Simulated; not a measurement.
# Valence spectra of InAgTe₂ from ultraviolet to X-rays

InAgTe₂, tetragonal, space group I4̄2d (No. 122); a = 6.467 Å and c = 12.633 Å. Computed with PBEsol (a plane-wave cutoff of 420 eV and 6 × 6 × 6 k-points); the density of states was taken on 8 × 8 × 8 k-points. Each shell's density of states is weighted with its atomic cross section and its angular factor (linearly polarised light, analyser at 30°) and broadened (Gaussian of 0.45 eV, Lorentzian of 0.2 eV growing by 0.08 eV per eV of depth).

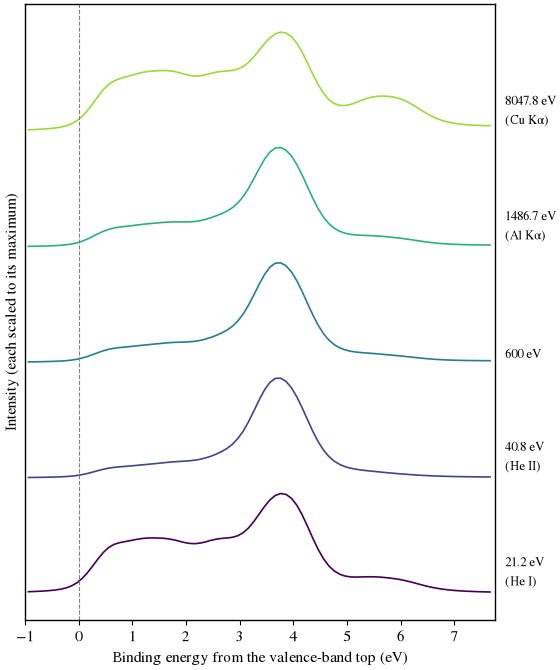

Shares of the plotted intensity:

| photon energy | Ag 4d (%) | Te 5p (%) | In 5s (%) | Te 5s (%) |
| --- | --- | --- | --- | --- |
| 21.2 eV (He I) | 35 | 62 | 0 | 0 |
| 40.8 eV (He II) | 93 | 5 | 0 | 0 |
| 600 eV | 82 | 12 | 1 | 1 |
| 1486.7 eV (Al Kα) | 71 | 22 | 2 | 2 |
| 8047.8 eV (Cu Kα) | 26 | 52 | 8 | 7 |

The strongest peak in the plot stays near 3.8 eV at every photon energy. In 5s gives 0 % of the plotted intensity at 21.2 eV and 8 % at 8047.8 eV. The share of Te 5p dips to 5 % at 40.8 eV. Other strong lines lie outside the plot: Te 5s at 10.9 eV (with 8047.8 eV photons) and In 4d at 14.7 eV (with 600, 1486.7 and 8047.8 eV photons). Measured levels of such inner shells lie deeper. Spin–orbit coupling, left out here, splits the In 4d line.

Kohn–Sham levels stand in for ionisation energies here, which is an approximation. Spin–orbit coupling is left out; with Te and In it would split and shift some states.

The run (SCF, states at listed k-points, bands and DOS, PBEsol, InAgTe2, 8 atoms, k-mesh 6×6×6, cutoff 420 eV, dense mesh 8×8×8) took 30 s on 4 threads of AMD EPYC 9R45 (Zen 5), shared host.
